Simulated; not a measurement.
# Single-point calculation of C2H

The run: single-point calculation of C2H (6 atoms in the cell). Method and program: DFT PBE+D3(BJ), scalar-relativistic, plane waves, PAW, spin-polarised.

The structure was made by a generator, so it may or may not be a known phase. Figures and captions count atoms from 1; the log counts them from 0 in places.

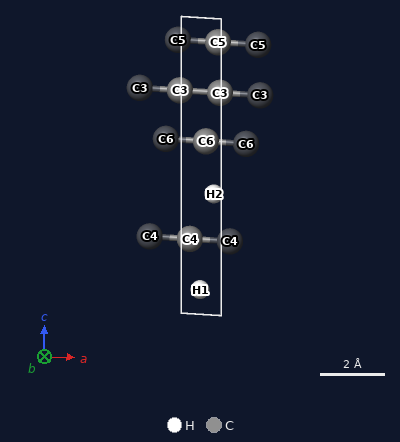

Figure 1. The structure (ball-and-stick view of the cell of the calculation, along the b axis; neighbours outside the cell are drawn fainter; atoms are numbered from 1 in the order of the input). An atom can appear more than once, as a periodic image.

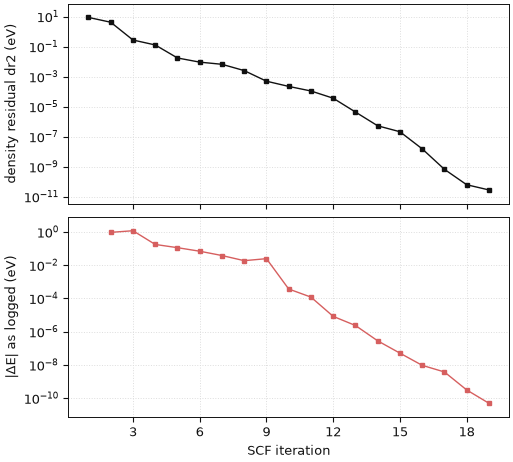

Figure 2. Convergence of the self-consistent field: density residual dr2 and size of the energy change against the SCF iteration. The residual falls at every step.

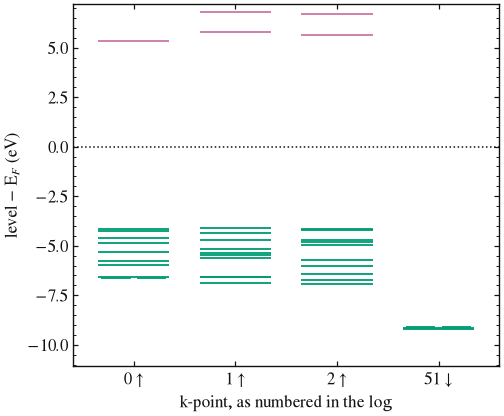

Figure 3. Kohn–Sham levels near the Fermi level (dotted) at the few k-points that the log prints; levels within 0.02 eV of each other stand side by side. The system is metallic on the full mesh.

The input and output of the run follow.

### Input
```yaml
crystal:
  lattice:
    - [1.2725288558, 0.0, 0.0]
    - [-0.0525752686, 5.2457177245, 0.0]
    - [-0.5861028156, -0.0127855285, 9.3747828238]
  atoms:
    - { symbol: H, position: [0.4681173864, 0.9331593443, 0.0834367185] }
    - { symbol: H, position: [0.8135814462, 0.9264453414, 0.408794609] }
    - { symbol: C, position: [0.9683029, 0.924565016, 0.7507507813], spin: 1.0 }
    - { symbol: C, position: [0.2141281829, 0.3254206712, 0.252054662], spin: 1.0 }
    - { symbol: C, position: [0.9179904841, 0.4457259321, 0.9207123494], spin: 1.0 }
    - { symbol: C, position: [0.6178796004, 0.444683695, 0.5842508797], spin: 1.0 }
basis:
  ecutwfc: 420
kpoints:
  mp_grid: { grid: [12, 4, 2] }
hamiltonian:
  xc: pbe
  dispersion: d3bj
scf:
  occupations: { method: gaussian, width: 0.1 }
  lower_state_search: "off"
output:
  forces: true
  stress: true
  eigenvalues: true
  populations: true
magnetization:
  spin_polarized: true
```

Launch command:
```bash
dft run input.yaml --threads 1 --pin off --max-ram 2560MiB --backend cpu --events-out ev --progress --plain --runs-dir out
```

### The program's output
```
Engine: dft, x86_64-unknown-linux-gnu
Pseudopotentials: kind: paw
Pseudopotential: H, paw, valence charge 1, recommended cutoff 420 eV (normal), H.paw
Pseudopotential: C, paw, valence charge 4, recommended cutoff 420 eV (normal), C.paw
Functional definition: PBE
  parameter kappa = 0.804
  parameter beta = 0.06672455060314922
  exchange = pbe_x(kappa = kappa, mu = beta*pi^2/3)
  correlation = pbe_c(beta = beta)
Crystal: 6 atoms, lattice volume = 62.580 Å³
Basis set: ecut = 420 eV, 1201 PW (Γ), exchange–correlation on 18×72×128 points (8 copies of the dense FFT grid, shifted against one another)
Bands: 17, of which v1, the nominal top of the filled ones, is band 9 counted from 1 (8 counted from 0)
Symmetry: 1 space group operations
Space group: P1 (ITA 1), of the structure as read, at distance tolerance 4.0e-5 Å
Magnetic group: BNS 1.1 (UNI 1), of the structure as read, at distance tolerance 4.0e-5 Å
k-points: 52 of 96 (time reversal used)
Non-local potential: H, projectors of the file, l = 0: 2, l = 1: 1
Non-local potential: C, projectors of the file, l = 0: 2, l = 1: 2, l = 2: 1
PAW form: soft (Blöchl's): semilocal exchange-correlation on the pseudo side does not see the compensation charge
PAW one-centre angular grid: H, 110 points (default); XC on 64 Gauss nodes
PAW one-centre angular grid: C, 110 points (default); XC on 64 Gauss nodes
Starting moments: Σ|m| = 4 μB on 4 of 6 sites
Initial wavefunctions: pseudopotential atomic-orbital guess
Functional: x = pbe(κ = 0.804, μ = 0.2195149727645171), c = pbe(β = 0.06672455060314922)
SCF iter   1: F=—  HF=-1032.180021 eV  |F-HF|=—  |Δ(HF+E_count)|=         —  Δρ=9.32e-2 (↑4.38e-2 ↓9.32e-2)  dr2=8.74e0  dr2_m=1.16e0  M=0.916 μB ∫|m|=0.953 μB  β_m=0.30  ethr=3.10e-3  ⟨swp⟩=6.1  Hψ=9427  notcnv=0
preconditioner: auto → Kerker (q_TF=auto, 2.217 Å⁻¹)  [metal: Δε(μ)=0.087 eV  Ē_g=15.992 eV  σ=0.100 eV  W_gap=0.43  n_scr=16 (ndim 8)  ℏωp=19.9 eV  f_vac=0.000  D(μ)=1.01/eV (n_scr^D=10)]
spin=Collinear: Kerker preconditioning applied to the charge; magnetization (m = ρ↑ − ρ↓) channel mixes plain (no charge-response kernel on spin).
SCF iter   2: F=—  HF=-1031.245644 eV  |F-HF|=—  |Δ(HF+E_count)|=   9.34e-1  Δρ=6.81e-2 (↑3.31e-2 ↓6.81e-2)  dr2=4.17e0  dr2_m=7.23e-1  M=0.568 μB ∫|m|=0.678 μB  β_m=0.30  ethr=3.10e-3  ⟨swp⟩=2.9  Hψ=4184  notcnv=0  defer=130
SCF iter   3: F=—  HF=-1030.080539 eV  |F-HF|=—  |Δ(HF+E_count)|=    1.17e0  Δρ=3.01e-2 (↑2.98e-2 ↓3.01e-2)  dr2=2.73e-1  dr2_m=4.62e-1  M=0.326 μB ∫|m|=0.418 μB  β_m=0.30  ethr=3.10e-3  ⟨swp⟩=3.1  Hψ=4371  notcnv=0  defer=154
SCF iter   4: F=—  HF=-1030.255757 eV  |F-HF|=—  |Δ(HF+E_count)|=   1.75e-1  Δρ=2.29e-2 (↑2.23e-2 ↓2.29e-2)  dr2=1.28e-1  dr2_m=2.67e-1  M=0.205 μB ∫|m|=0.304 μB  β_m=0.30  ethr=1.52e-3  ⟨swp⟩=1.0  Hψ=2016  notcnv=0  defer=156
SCF iter   5: F=—  HF=-1030.367601 eV  |F-HF|=—  |Δ(HF+E_count)|=   1.12e-1  Δρ=1.65e-2 (↑1.61e-2 ↓1.65e-2)  dr2=1.74e-2  dr2_m=1.50e-1  M=0.131 μB ∫|m|=0.231 μB  β_m=0.30  ethr=7.09e-4  ⟨swp⟩=2.5  Hψ=2584  notcnv=0  defer=158
SCF iter   6: F=—  HF=-1030.436126 eV  |F-HF|=—  |Δ(HF+E_count)|=   6.85e-2  Δρ=1.23e-2 (↑1.20e-2 ↓1.23e-2)  dr2=9.18e-3  dr2_m=8.32e-2  M=0.091 μB ∫|m|=0.179 μB  β_m=0.30  ethr=9.69e-5  ⟨swp⟩=1.4  Hψ=2201  notcnv=0  defer=156
SCF iter   7: F=—  HF=-1030.473855 eV  |F-HF|=—  |Δ(HF+E_count)|=   3.77e-2  Δρ=9.02e-3 (↑9.02e-3 ↓8.86e-3)  dr2=6.59e-3  dr2_m=4.54e-2  M=0.070 μB ∫|m|=0.143 μB  β_m=0.30  ethr=5.10e-5  ⟨swp⟩=1.7  Hψ=2465  notcnv=0  defer=154
Mixer restart at iter 7: flushing history
spin-set hold released at iteration 7 (site moments contracting): the magnetisation degrees of freedom join the quasi-Newton model from the next iteration; the mixer history was flushed
SCF iter   8: F=—  HF=-1030.492331 eV  |F-HF|=—  |Δ(HF+E_count)|=   1.85e-2  Δρ=6.70e-3 (↑6.70e-3 ↓6.64e-3)  dr2=2.51e-3  dr2_m=2.54e-2  M=0.050 μB ∫|m|=0.112 μB  β_m=0.65  ethr=3.66e-5  ⟨swp⟩=1.0  Hψ=1726  notcnv=0  defer=153
SCF iter   9: F=—  HF=-1030.516688 eV  |F-HF|=—  |Δ(HF+E_count)|=   2.44e-2  Δρ=7.84e-4 (↑7.84e-4 ↓6.23e-4)  dr2=4.93e-4  dr2_m=2.52e-4  M=0.004 μB ∫|m|=0.027 μB  β_m=0.72  ethr=1.40e-5  ⟨swp⟩=2.0  Hψ=2593  notcnv=0  defer=153
SCF iter  10: F=—  HF=-1030.517053 eV  |F-HF|=—  |Δ(HF+E_count)|=   3.65e-4  Δρ=3.64e-4 (↑3.64e-4 ↓3.00e-4)  dr2=2.22e-4  dr2_m=5.40e-5  M=0.001 μB ∫|m|=0.013 μB  β_m=0.86  ethr=2.74e-6  ⟨swp⟩=1.6  Hψ=2409  notcnv=0  defer=153
SCF iter  11: F=—  HF=-1030.517172 eV  |F-HF|=—  |Δ(HF+E_count)|=   1.19e-4  Δρ=1.58e-4 (↑9.83e-5 ↓1.58e-4)  dr2=1.10e-4  dr2_m=3.60e-6  M=0.000 μB ∫|m|=0.004 μB  β_m=0.92  ethr=1.23e-6  ⟨swp⟩=2.2  Hψ=2477  notcnv=0  defer=153
SCF iter  12: F=—  HF=-1030.517181 eV  |F-HF|=—  |Δ(HF+E_count)|=   8.24e-6  Δρ=6.01e-5 (↑4.96e-5 ↓6.01e-5)  dr2=3.63e-5  dr2_m=5.13e-7  M=-0.000 μB ∫|m|=0.001 μB  β_m=0.96  ethr=6.12e-7  ⟨swp⟩=1.6  Hψ=2181  notcnv=0  defer=153
SCF iter  13: F=—  HF=-1030.517183 eV  |F-HF|=—  |Δ(HF+E_count)|=   2.33e-6  Δρ=3.24e-5 (↑3.24e-5 ↓2.47e-5)  dr2=4.36e-6  dr2_m=3.76e-7  M=-0.000 μB ∫|m|=0.001 μB  β_m=0.98  ethr=2.02e-7  ⟨swp⟩=1.5  Hψ=2052  notcnv=0  defer=153
SCF iter  14: F=—  HF=-1030.517183 eV  |F-HF|=—  |Δ(HF+E_count)|=   2.78e-7  Δρ=1.01e-5 (↑8.86e-6 ↓1.01e-5)  dr2=5.27e-7  dr2_m=3.12e-8  M=-0.000 μB ∫|m|=0.000 μB  β_m=0.99  ethr=2.42e-8  ⟨swp⟩=2.2  Hψ=2225  notcnv=0  defer=153
SCF iter  15: F=—  HF=-1030.517183 eV  |F-HF|=—  |Δ(HF+E_count)|=   5.06e-8  Δρ=5.29e-6 (↑5.29e-6 ↓5.14e-6)  dr2=2.12e-7  dr2_m=2.64e-9  M=-0.000 μB ∫|m|=0.000 μB  β_m=0.93  ethr=2.93e-9  ⟨swp⟩=1.9  Hψ=2327  notcnv=0  defer=153
iter 16 did not close the SCF: its close was put off for a magnetic moment that had not settled (scf_convergence_deferred on its scf_iter line)
SCF iter  16: F=-1030.517183 eV  HF=-1030.517183 eV  |F-HF|=4.08e-9  |Δ(HF+E_count)|=   9.34e-9  Δρ=2.13e-6 (↑1.88e-6 ↓2.13e-6)  dr2=1.54e-8  dr2_m=1.45e-9  M=0.000 μB ∫|m|=0.000 μB  β_m=0.96  ethr=5.56e-10  ⟨swp⟩=7.2  Hψ=6874  notcnv=0
iter 17 did not close the SCF: its close was put off for a magnetic moment that had not settled (scf_convergence_deferred on its scf_iter line)
SCF iter  17: F=-1030.517183 eV  HF=-1030.517183 eV  |F-HF|=4.48e-11  |Δ(HF+E_count)|=   3.73e-9  Δρ=5.47e-7 (↑5.47e-7 ↓4.76e-7)  dr2=6.66e-10  dr2_m=1.11e-10  M=0.000 μB ∫|m|=0.000 μB  β_m=0.98  ethr=8.58e-11  ⟨swp⟩=1.8  Hψ=5075  notcnv=0
iter 18 did not close the SCF: its close was put off for a magnetic moment that had not settled (scf_convergence_deferred on its scf_iter line)
SCF iter  18: F=-1030.517183 eV  HF=-1030.517183 eV  |F-HF|=9.09e-13  |Δ(HF+E_count)|=  3.09e-10  Δρ=2.29e-7 (↑2.29e-7 ↓1.82e-7)  dr2=6.26e-11  dr2_m=2.04e-11  M=0.000 μB ∫|m|=0.000 μB  β_m=0.99  ethr=3.70e-12  ⟨swp⟩=1.0  Hψ=4595  notcnv=0
SCF iter  19: F=-1030.517183 eV  HF=-1030.517183 eV  |F-HF|=1.91e-11  |Δ(HF+E_count)|=  4.89e-11  Δρ=1.06e-7 (↑5.08e-8 ↓1.06e-7)  dr2=2.82e-11  dr2_m=1.87e-12  M=0.000 μB ∫|m|=0.000 μB  ethr=1.00e-12  ⟨swp⟩=1.0  Hψ=4597  notcnv=0
WARN: the starting moments were not kept: the SCF closed with an absolute magnetisation of 2.4e-6 μB, where they sum to 4 μB in size (4 sites). That is at most 0.1 of that sum. Measured as dr2_m measures the in/out step, that magnetisation stands 1.0e-12 eV from none, at or under the dr2_threshold of 1.0e-7 eV: it is no larger than a step whose dr2_m would equal this threshold. The system may hold no moment; this SCF shows only that its start led to no more than that. To try another start: raise the starting moments (crystal.atoms[].spin, magnetization.per_species, magnetization.initial_magnetization, or on a non-collinear deck that types none of these the spinor_matrix: blocks that start its atoms; where the total moment is fixed, keep their sum and leave initial_magnetization as it is; typed ones take the place of any that the run laid by itself, positive ones on a crystal's lanthanoids without a Hubbard term where scf.initial_density.shell_occupations: [] is typed) or, if the notice of its spin-set hold's release reads "site moments contracting" or "site moments show no strong build", lengthen the hold (scf.mixing.spin_hold: { on: { confirm: 4 } }). Each may lead to a state that holds a moment. A second SCF, from the converged charge density, with the starting moments and any scf.initial_density.shell_occupations laid on it anew, would have followed, and was not run: the deck does not ask for one (magnetization.retry_lost_moments is false, the default). To let it run, set magnetization.retry_lost_moments: true and run the deck again, where that key's refused combinations let it; where memory then withholds it, that run's warning says so.
SCF 1 converged in 19 iterations: F = -1030.517183 eV  dr2 = 2.82e-11
  greatest PAW one-centre occupation: 0.701 electrons in one spin orbital (limit 2), on the C atom at site 3 (counted from 0), in its partial waves of l = 0
SCF converged after 19 iterations
Magnetization: 0.0000 μB (9.0000 up, 9.0000 down)
Absolute magnetization: 0.0000 μB (∫|ρ↑−ρ↓|, with the PAW one-centre terms)
Spin contamination: 0.0000 ħ² per cell (⟨S²⟩ above its minimum at these occupations)
Per-site moments (μB) at R_I (Å): [(4.3472188458928434e-8, 0.5249181530175), (5.4033758810917535e-8, 0.5249181530175), (-2.0482993477379031e-7, 0.5249181530175), (-7.641538173727003e-8, 0.5249181530175), (1.7952038065262447e-7, 0.5249181530175), (1.9233812785415593e-7, 0.5249181530175)]
Free energy (F): -1030.517183 eV
Harris-Foulkes:  -1030.517183 eV  (|F-HF|=1.91e-11)
Internal energy: -1030.515446 eV  (E = F + TS)
E sigma→0 (E₀):  -1030.516315 eV
Entropy (-TS):   -0.001737 eV (-0.290 meV/atom)
Fermi energy:    1.848923 eV
--- Per-component energies (eV) ---
  E_band       = -108.235867
  E_kinetic    = 378.964777
  E_local      = -882.613971  (includes V_loc(G=0)·N_el)
  E_nonlocal   = 115.073153
  E_hartree    = 280.784282
  E_xc         = -203.828661
  E_vxc        = -252.537102  (∫ρ·V_xc dr)
  E_paw        = -398.628746  (= ΣΔE_a)
  E_vpaw       = -28.689471  (= ΣTr[D̂ρ^β])
  E_aug_tail   = -0.001826  (compensation charges beyond the density's cutoff)
  E_ewald      = -319.542390
  E_disp       = -0.722064  (pairwise vdW)
  E_smearing   = -0.001737  (= −TS)
  E_closure    = 0.000000  (closes the sum)
  Σ components = -1030.517183   (vs F -1030.517183, Δ=0.00e0)
--- Forces (eV/Å), atoms counted from 1 ---
  atom   1  H      0.00004450     0.00022983     0.00026697
  atom   2  H      0.00006511    -0.00019015     0.00020603
  atom   3  C      0.00004705     0.00304238     0.00270157
  atom   4  C     -0.00003944     0.00112255     0.00036457
  atom   5  C     -0.00003559    -0.00204312    -0.00133492
  atom   6  C     -0.00008165    -0.00216092    -0.00220421
  max |Σ_I F_I| component: 5.63e-7 eV/Å
--- Stress (GPa, compression-positive) ---
       -0.080127      -0.015994      -0.080210
       -0.015994      -0.174218      -0.010682
       -0.080210      -0.010682      -0.230753
  P = ⅓ Tr σ = -0.1617 GPa (-1.617 kbar)
--- Band table (eV; the first three rows and the last of 104) ---
  k-point 0 ↑: bands = ["-15.0066", "-14.5572", "-14.4199", "-14.1194", "-4.7915", "-4.7771", "-4.7135", "-4.1487", "-3.9388", "-3.4458", "-3.0201", "-2.7817", "-2.4323", "-2.2915", "7.1752", "9.1971", "9.3267"]
  k-point 1 ↑: bands = ["-14.9792", "-14.6657", "-14.3099", "-14.1472", "-5.0317", "-4.7558", "-4.7315", "-3.7682", "-3.6252", "-3.5027", "-3.3205", "-2.8853", "-2.5028", "-2.2436", "7.6627", "8.6462", "9.1138"]
  k-point 2 ↑: bands = ["-14.9150", "-14.5512", "-14.4148", "-14.2373", "-5.0828", "-4.8827", "-4.5937", "-4.1678", "-3.8932", "-3.0977", "-2.9640", "-2.8598", "-2.3581", "-2.3274", "7.4961", "8.5533", "9.3524"]
  k-point 51 ↓: bands = ["-7.3390", "-7.3061", "-7.2793", "-7.2611", "10.3972", "10.6827", "10.8391", "10.8875", "12.8333", "12.8710", "13.0818", "13.1418", "13.2737", "13.5176", "13.5831", "13.6745", "14.6117"]
--- Löwdin populations: 6 sites ---
  site symbol       q [e]    m [muB]
     0      H      1.0056     0.0000
     1      H      1.0056     0.0000
     2      C      3.9456    -0.0000
     3      C      3.9380    -0.0000
     4      C      3.9431     0.0000
     5      C      3.9440     0.0000
  spilling = 0.012110 (of n_electrons = 18.000000)
```

### Results in brief

- outcome: converged
- space group (tolerance 0.01 Å): P1 (1)
- electrons treated: 18
- free energy: −1030.5172 eV
- Fermi energy: 1.849 eV
- gap on the k-point mesh: none (metallic)
- net moment of the cell: 0.00 μB
- integrated absolute moment: 0.00 μB
- pressure: −0.16 GPa
- largest force (length of the vector): 0.004 eV/Å
- hardware: 1 thread of Intel Xeon @ 2.50GHz (Skylake/Cascade Lake), 189 GiB of memory available, shared host
- wall time: 42 s
- peak memory: 0.41 GiB

### Remarks

Warnings of the run: some starting moments were not kept.
